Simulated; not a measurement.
# Single-point calculation of As$_{2}$Se

- system: As$_{2}$Se (P2, 12 atoms in the cell)
- method: DFT PBE, scalar-relativistic, plane waves, PAW, no spin polarisation

The structure derives from a Materials Project entry. It belongs to a series of runs on one base structure; here: the crystal opened by +1.00 A across the cut. Figures and captions count atoms from 1; the log counts them from 0 in places.

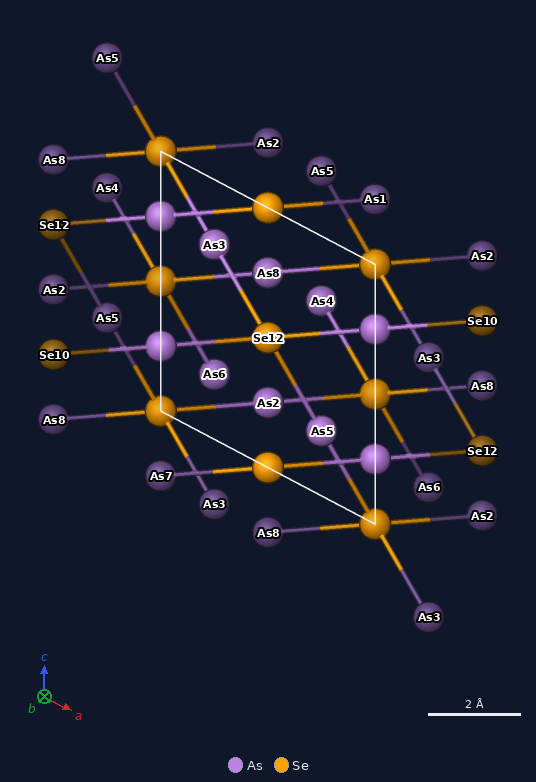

The structure (ball-and-stick view of the cell of the calculation, set on other vectors, along the b axis; neighbours outside the cell are drawn fainter; atoms are numbered from 1 in the order of the input). An atom can appear more than once, as a periodic image.

## The input
```yaml
crystal:
  lattice:
    - [0.0, 0.0, -5.27899389]
    - [-3.5399917821, -3.5399917821, -2.639496945]
    - [-7.7870903454, 7.7870903454, 0.0]
  atoms:
    - { symbol: As, position: [0.75, 0.25, 0.7387209331] }
    - { symbol: As, position: [0.25, 0.25, 0.2841234358] }
    - { symbol: As, position: [0.5, 0.75, 0.5114221844] }
    - { symbol: As, position: [1.0, 0.75, 0.0568246872] }
    - { symbol: As, position: [0.5, 0.25, 0.5114221844] }
    - { symbol: As, position: [0.0, 0.25, 0.0568246872] }
    - { symbol: As, position: [0.25, 0.75, 0.7387209331] }
    - { symbol: As, position: [0.75, 0.75, 0.2841234358] }
    - { symbol: Se, position: [0.0, 1.0, 0.3977728101] }
    - { symbol: Se, position: [0.5, 1.0, 0.8523703074] }
    - { symbol: Se, position: [0.5, 0.5, 0.1704740615] }
    - { symbol: Se, position: [1.0, 0.5, 0.6250715588] }
basis:
  ecutwfc: 420
kpoints:
  mp_grid: { grid: [10, 9, 5] }
hamiltonian:
  xc: pbe
scf:
  occupations: { method: gaussian, width: 0.15 }
output:
  forces: true
  stress: true
  eigenvalues: true
```

Hardware: 2 threads of Arm Neoverse V2, 24 GiB of memory available, shared host.

Command:
```bash
dft run input.yaml --threads 2 --pin off --max-ram 5120MiB --backend cpu --events-out ev --progress --plain --runs-dir out
```

## The program's output
```
Engine: dft, aarch64-unknown-linux-gnu
Pseudopotentials: kind: paw
Pseudopotential: As, paw, valence charge 15, recommended cutoff 420 eV (normal), As.paw
Pseudopotential: Se, paw, valence charge 16, recommended cutoff 420 eV (normal), Se.paw
Functional definition: PBE
  parameter kappa = 0.804
  parameter beta = 0.06672455060314922
  exchange = pbe_x(kappa = kappa, mu = beta*pi^2/3)
  correlation = pbe_c(beta = beta)
Crystal: 12 atoms, lattice volume = 291.044 Å³
Basis set: ecut = 420 eV, 5733 PW (Γ), exchange–correlation on 72×80×150 points (8 copies of the dense FFT grid, shifted against one another)
Bands: 111, of which v1, the nominal top of the filled ones, is band 92 counted from 1 (91 counted from 0)
Symmetry: 2 space group operations
Space group: P2 (ITA 3), of the structure as read, at distance tolerance 6.6e-5 Å
k-points: 138 of 450 (time reversal used)
Non-local potential: As, projectors of the file, l = 0: 2, l = 1: 2, l = 2: 3, l = 3: 1
Non-local potential: Se, projectors of the file, l = 0: 2, l = 1: 2, l = 2: 3, l = 3: 1
PAW form: soft (Blöchl's): semilocal exchange-correlation on the pseudo side does not see the compensation charge
PAW one-centre angular grid: As, 590 points (default); XC on 64 Gauss nodes
PAW one-centre angular grid: Se, 590 points (default); XC on 64 Gauss nodes
Initial density: superposition of atomic densities (neutral atoms: chi_scale 0, normalization atom), corrected by the library's trained network
Initial wavefunctions: pseudopotential atomic-orbital guess
Functional: x = pbe(κ = 0.804, μ = 0.2195149727645171), c = pbe(β = 0.06672455060314922)
SCF iter   1: F=—  HF=-60723.520110 eV  |F-HF|=—  |Δ(HF+E_count)|=         —  Δρ=2.21e-3  dr2=2.56e-2  ethr=1.77e-3  ⟨swp⟩=5.3  Hψ=53439  notcnv=0  defer=16
preconditioner: auto → LDOS  [metal: Δε(μ)=0.007 eV  Ē_g=9.158 eV  σ=0.150 eV  W_gap=0.03  n_scr=78 (ndim 8)  ℏωp=17.4 eV  f_vac=0.047  D(μ)=3.84/eV (n_scr^D=22)  β→1.0]
SCF iter   2: F=—  HF=-60723.518540 eV  |F-HF|=—  |Δ(HF+E_count)|=   1.57e-3  Δρ=1.07e-3  dr2=1.02e-2  ethr=1.39e-5  ⟨swp⟩=2.0  Hψ=27464  notcnv=0  defer=23
SCF iter   3: F=—  HF=-60723.516158 eV  |F-HF|=—  |Δ(HF+E_count)|=   2.38e-3  Δρ=2.65e-4  dr2=5.04e-4  ethr=5.54e-6  ⟨swp⟩=2.0  Hψ=22982  notcnv=0  defer=23
SCF iter   4: F=—  HF=-60723.516099 eV  |F-HF|=—  |Δ(HF+E_count)|=   5.92e-5  Δρ=6.20e-5  dr2=1.81e-5  ethr=2.74e-7  ⟨swp⟩=2.0  Hψ=25191  notcnv=0  defer=23
SCF iter   5: F=—  HF=-60723.516019 eV  |F-HF|=—  |Δ(HF+E_count)|=   7.96e-5  Δρ=2.07e-5  dr2=2.47e-6  ethr=9.83e-9  ⟨swp⟩=2.0  Hψ=25987  notcnv=0  defer=23
SCF iter   6: F=—  HF=-60723.516020 eV  |F-HF|=—  |Δ(HF+E_count)|=   5.05e-7  Δρ=6.41e-6  dr2=1.42e-7  ethr=1.34e-9  ⟨swp⟩=2.0  Hψ=26577  notcnv=0  defer=23
SCF iter   7: F=-60723.516020 eV  HF=-60723.516020 eV  |F-HF|=6.85e-9  |Δ(HF+E_count)|=   9.52e-8  Δρ=1.86e-6  dr2=1.18e-8  ethr=5.43e-11  ⟨swp⟩=8.2  Hψ=70273  notcnv=0
SCF 1 converged in 7 iterations: F = -60723.516020 eV  dr2 = 1.18e-8
  greatest PAW one-centre occupation: 1.000 electrons in one spin orbital (limit 2), on the Se atom at site 11 (counted from 0), in its partial waves of l = 2
SCF converged after 7 iterations
Free energy (F): -60723.516020 eV
Harris-Foulkes:  -60723.516020 eV  (|F-HF|=6.85e-9)
Internal energy: -60723.472922 eV  (E = F + TS)
E sigma→0 (E₀):  -60723.494471 eV
Entropy (-TS):   -0.043097 eV (-3.591 meV/atom)
Fermi energy:    8.628050 eV
--- Per-component energies (eV) ---
  E_band       = -3606.495400
  E_kinetic    = 1276.794182
  E_local      = -24912.716649  (includes V_loc(G=0)·N_el)
  E_nonlocal   = -7747.516084
  E_hartree    = 13026.322165
  E_xc         = -1043.277776
  E_vxc        = -1016.263104  (∫ρ·V_xc dr)
  E_paw        = -22320.582459  (= ΣΔE_a)
  E_vpaw       = 2740.567089  (= ΣTr[D̂ρ^β])
  E_aug_tail   = -0.002299  (compensation charges beyond the density's cutoff)
  E_ewald      = -19002.494002
  E_smearing   = -0.043097  (= −TS)
  E_closure    = -0.000000  (closes the sum)
  Σ components = -60723.516020   (vs F -60723.516020, Δ=0.00e0)
--- Forces (eV/Å), atoms counted from 1 ---
  atom   1  As     0.43070720     0.19109017     0.59129359
  atom   2  As     0.58172541    -0.20136470     0.49331519
  atom   3  As    -0.46825910     0.54260642     0.15288882
  atom   4  As    -0.08371192     0.11413789     0.10136681
  atom   5  As    -0.54260642     0.46825910    -0.15288882
  atom   6  As    -0.11413789     0.08371192    -0.10136681
  atom   7  As    -0.19109017    -0.43070720    -0.59129359
  atom   8  As     0.20136470    -0.58172541    -0.49331519
  atom   9  Se     0.06672336    -0.06672336     0.00000000
  atom  10  Se    -0.36219050     0.36219050     0.00000000
  atom  11  Se     0.37527684    -0.37527684     0.00000000
  atom  12  Se     0.10619135    -0.10619135     0.00000000
  max |Σ_I F_I| component: 7.16e-6 eV/Å
--- Stress (GPa, compression-positive) ---
       -2.509037       0.973403       0.602190
        0.973403      -2.509037       0.602190
        0.602190       0.602190      -1.722271
  P = ⅓ Tr σ = -2.2468 GPa (-22.468 kbar)
--- Band table (eV; the first three rows and the last of 138) ---
  k-point 0: bands = ["-39.7245", "-39.7104", "-39.6949", "-39.6395", "-39.6376", "-39.3759", "-39.3597", "-39.3563", "-39.3013", "-39.3004", "-39.2163", "-39.2020", "-39.1968", "-39.1465", "-39.1455", "-38.7426", "-38.7382", "-38.6849", "-38.6469", "-38.6380", "-27.6631", "-27.6508", "-27.6395", "-27.6363", "-27.6210", "-27.6151", "-27.6038", "-27.5912", "-27.5854", "-27.5782", "-27.5780", "-27.5749", "-27.5701", "-27.5648", "-27.5625", "-27.5578", "-27.5567", "-27.5537", "-27.5513", "-27.5461", "-27.5458", "-27.5315", "-27.5075", "-27.5030", "-27.4917", "-27.4909", "-27.4810", "-27.4803", "-27.4693", "-27.4671", "-27.4632", "-27.4513", "-27.4473", "-27.4433", "-27.4329", "-27.4289", "-27.4012", "-27.3864", "-27.3763", "-27.3588", "-6.3387", "-5.6590", "-4.9594", "-3.9598", "-2.3207", "-2.0951", "-1.9447", "-1.6893", "-1.5149", "-1.1611", "-0.6414", "-0.2049", "2.8263", "3.2969", "3.4040", "4.0305", "4.0699", "4.3877", "4.6458", "4.7765", "4.7905", "5.4889", "5.9496", "6.0473", "6.1846", "6.2999", "6.5471", "6.8407", "7.0435", "7.3254", "7.7370", "7.8875", "8.1997", "8.9291", "9.8173", "10.4922", "10.6481", "11.0018", "11.3145", "11.8074", "12.0214", "12.3699", "12.4627", "12.9858", "13.1051", "13.6216", "13.7819", "14.0245", "14.7373", "15.1500", "15.2864"]
  k-point 1: bands = ["-39.7245", "-39.7104", "-39.6949", "-39.6395", "-39.6376", "-39.3759", "-39.3597", "-39.3563", "-39.3013", "-39.3004", "-39.2163", "-39.2020", "-39.1968", "-39.1465", "-39.1455", "-38.7426", "-38.7382", "-38.6849", "-38.6469", "-38.6380", "-27.6631", "-27.6508", "-27.6395", "-27.6363", "-27.6210", "-27.6151", "-27.6038", "-27.5912", "-27.5854", "-27.5782", "-27.5780", "-27.5749", "-27.5701", "-27.5648", "-27.5625", "-27.5578", "-27.5567", "-27.5537", "-27.5513", "-27.5461", "-27.5458", "-27.5315", "-27.5076", "-27.5029", "-27.4917", "-27.4909", "-27.4810", "-27.4803", "-27.4693", "-27.4672", "-27.4631", "-27.4513", "-27.4473", "-27.4433", "-27.4329", "-27.4289", "-27.4012", "-27.3864", "-27.3763", "-27.3588", "-6.3313", "-5.6883", "-4.9222", "-3.9731", "-2.3288", "-2.0989", "-1.9449", "-1.6859", "-1.5079", "-1.1778", "-0.6076", "-0.2272", "2.8254", "3.3203", "3.3822", "4.0015", "4.1401", "4.4618", "4.7085", "4.7591", "4.8198", "5.4505", "5.9153", "5.9158", "6.0478", "6.3302", "6.3940", "6.8746", "6.8778", "7.3649", "7.7094", "8.2380", "8.3124", "9.2062", "9.7518", "10.5027", "10.6665", "10.9232", "11.2553", "11.6204", "11.8983", "12.4934", "12.5690", "12.8841", "12.9518", "13.5823", "13.7883", "14.1295", "14.5221", "14.8555", "15.1337"]
  k-point 2: bands = ["-39.7245", "-39.7104", "-39.6949", "-39.6395", "-39.6376", "-39.3759", "-39.3597", "-39.3563", "-39.3013", "-39.3004", "-39.2163", "-39.2020", "-39.1968", "-39.1465", "-39.1455", "-38.7426", "-38.7382", "-38.6849", "-38.6469", "-38.6380", "-27.6631", "-27.6508", "-27.6395", "-27.6363", "-27.6210", "-27.6151", "-27.6038", "-27.5912", "-27.5854", "-27.5782", "-27.5780", "-27.5749", "-27.5701", "-27.5648", "-27.5625", "-27.5578", "-27.5567", "-27.5537", "-27.5513", "-27.5461", "-27.5458", "-27.5315", "-27.5077", "-27.5028", "-27.4917", "-27.4908", "-27.4810", "-27.4803", "-27.4693", "-27.4673", "-27.4630", "-27.4513", "-27.4473", "-27.4433", "-27.4329", "-27.4289", "-27.4012", "-27.3864", "-27.3763", "-27.3588", "-6.3186", "-5.7327", "-4.8643", "-3.9964", "-2.3420", "-2.1049", "-1.9447", "-1.6802", "-1.4972", "-1.2028", "-0.5460", "-0.2723", "2.8242", "3.3516", "3.3576", "3.9615", "4.2759", "4.6237", "4.6967", "4.8458", "4.8716", "5.3727", "5.5357", "5.8623", "5.8893", "6.3414", "6.4222", "6.6176", "6.9478", "7.2393", "7.8861", "8.2514", "8.9648", "9.6798", "9.7148", "10.2821", "10.5640", "10.7615", "11.2747", "11.4140", "11.7479", "12.4259", "12.7186", "12.8780", "12.9162", "13.5654", "13.7278", "13.7537", "14.3804", "15.0290", "15.1001"]
  k-point 137: bands = ["-39.7245", "-39.7104", "-39.6949", "-39.6395", "-39.6376", "-39.3759", "-39.3597", "-39.3563", "-39.3013", "-39.3004", "-39.2163", "-39.2020", "-39.1968", "-39.1465", "-39.1455", "-38.7426", "-38.7382", "-38.6849", "-38.6469", "-38.6380", "-27.6627", "-27.6511", "-27.6394", "-27.6362", "-27.6210", "-27.6151", "-27.5952", "-27.5920", "-27.5842", "-27.5803", "-27.5742", "-27.5729", "-27.5717", "-27.5637", "-27.5614", "-27.5586", "-27.5571", "-27.5544", "-27.5502", "-27.5473", "-27.5460", "-27.5340", "-27.4914", "-27.4895", "-27.4877", "-27.4876", "-27.4856", "-27.4855", "-27.4834", "-27.4813", "-27.4683", "-27.4534", "-27.4478", "-27.4433", "-27.4329", "-27.4289", "-27.4007", "-27.3864", "-27.3764", "-27.3593", "-5.3053", "-5.0047", "-4.9306", "-4.1250", "-3.8920", "-3.6158", "-2.5669", "-2.1147", "-1.9062", "-1.4675", "0.3988", "0.4945", "3.1322", "3.3510", "3.5193", "3.6473", "4.3039", "4.4691", "4.8734", "5.3112", "5.8956", "6.0085", "6.2812", "6.5533", "6.7739", "7.0926", "7.3639", "7.4645", "7.7863", "8.0167", "8.2659", "8.4841", "8.9147", "9.0797", "9.2003", "9.3998", "9.5921", "10.0085", "10.7634", "11.1558", "11.3603", "11.6424", "12.1666", "12.4318", "12.6009", "13.0642", "13.2326", "13.5531", "14.2814", "14.3570", "14.5616"]
```

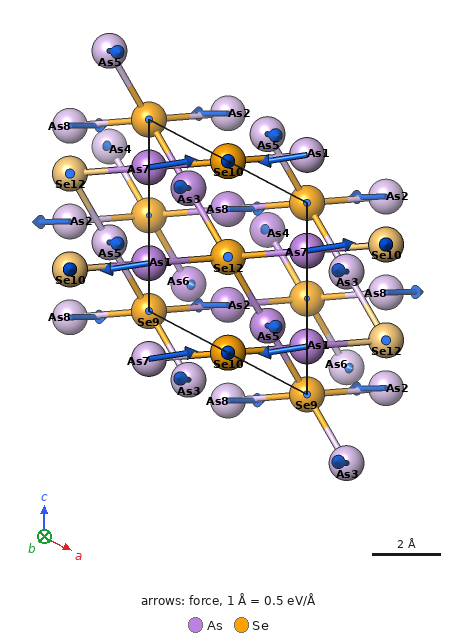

Forces on the atoms as blue arrows (ball-and-stick view of the cell of the calculation, set on other vectors, along the b axis; neighbours outside the cell are drawn fainter; atoms are numbered from 1 in the order of the input). The largest act on As2, As8 (0.79 eV/Å); As1, As7 (0.76 eV/Å); As3, As5 (0.73 eV/Å); Se11 (0.53 eV/Å), among others. The geometry is not a stationary point of this energy.

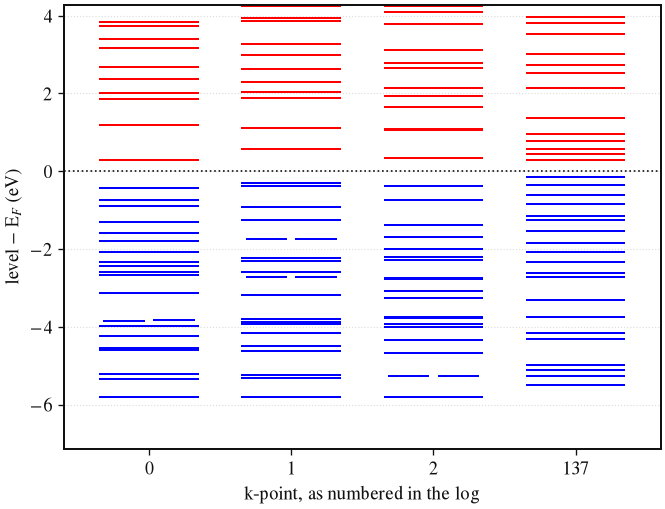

Kohn–Sham levels near the Fermi level (dotted) at the few k-points that the log prints; levels within 0.02 eV of each other stand side by side. The system is metallic on the full mesh.

## Key numbers

```json
{"quantity": "outcome", "value": "converged"}
{"quantity": "space group (tolerance 0.01 Å)", "value": "P2 (3)"}
{"quantity": "electrons treated", "value": "184"}
{"quantity": "free energy", "value": "−60723.5160 eV"}
{"quantity": "Fermi energy", "value": "8.628 eV"}
{"quantity": "gap on the k-point mesh", "value": "none (metallic)"}
{"quantity": "pressure", "value": "−2.25 GPa"}
{"quantity": "largest force (length of the vector)", "value": "0.789 eV/Å"}
{"quantity": "wall time", "value": "2.9 min (CPU time 5.8 min)"}
{"quantity": "peak memory", "value": "2.7 GiB"}
```
